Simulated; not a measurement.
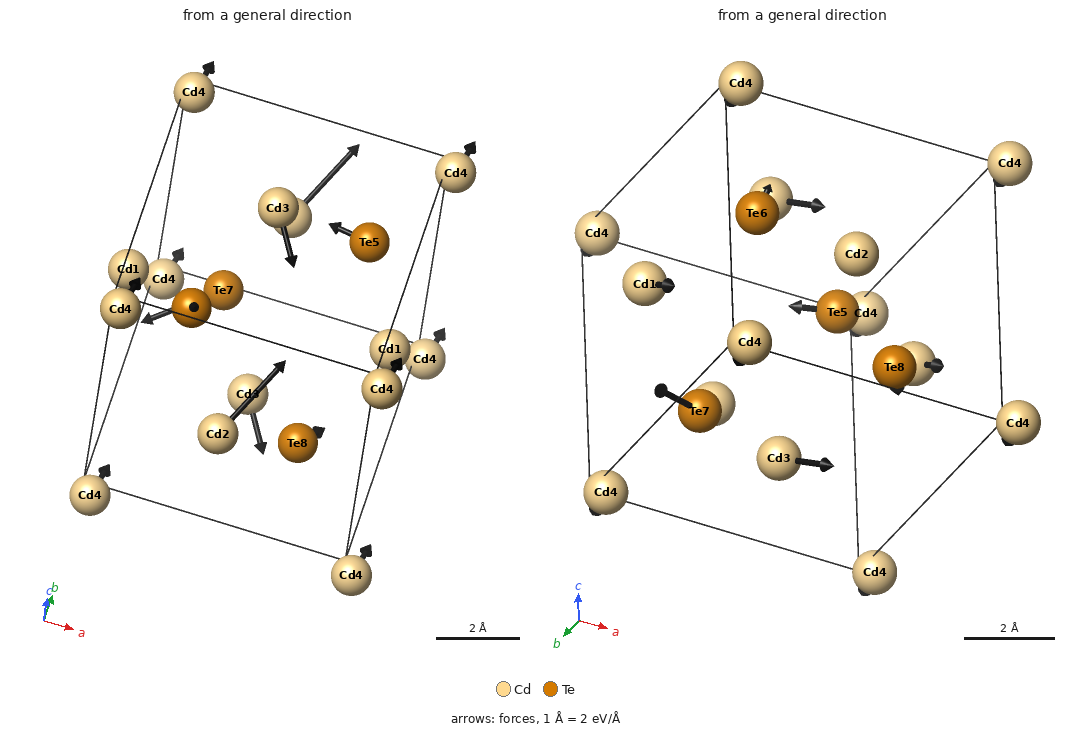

An orthographic spheres-only view of the structure, from two general directions. Thin lines show the simulation cell, with boundary atoms drawn in all their periodic places. The arrows are the computed forces on the atoms.

System: CdTe. All computed values are from DFT PBE, scalar-relativistic, plane waves, PAW. Settings: wavefunction cutoff 420 eV, a 4×4×4 k-point grid, Gaussian smearing of 0.05 eV, no spin polarisation.

Q: Are the atoms in equilibrium?

A: No. The atoms still feel forces of up to about 4 eV/Å, far above a usual threshold of 0.01 to 0.03 eV/Å.

Starting structure: a structure as deposited in the Crystallography Open Database. The cell was then strained or its atoms displaced on purpose. It went into a calculation with the program.

The PBE single point behind this (8 atoms in its input) took 19 s of wall time on 2 threads of Intel Xeon 6975P-C (Granite Rapids), with a peak memory of 1 GiB. The host was shared, and the program was a development build.
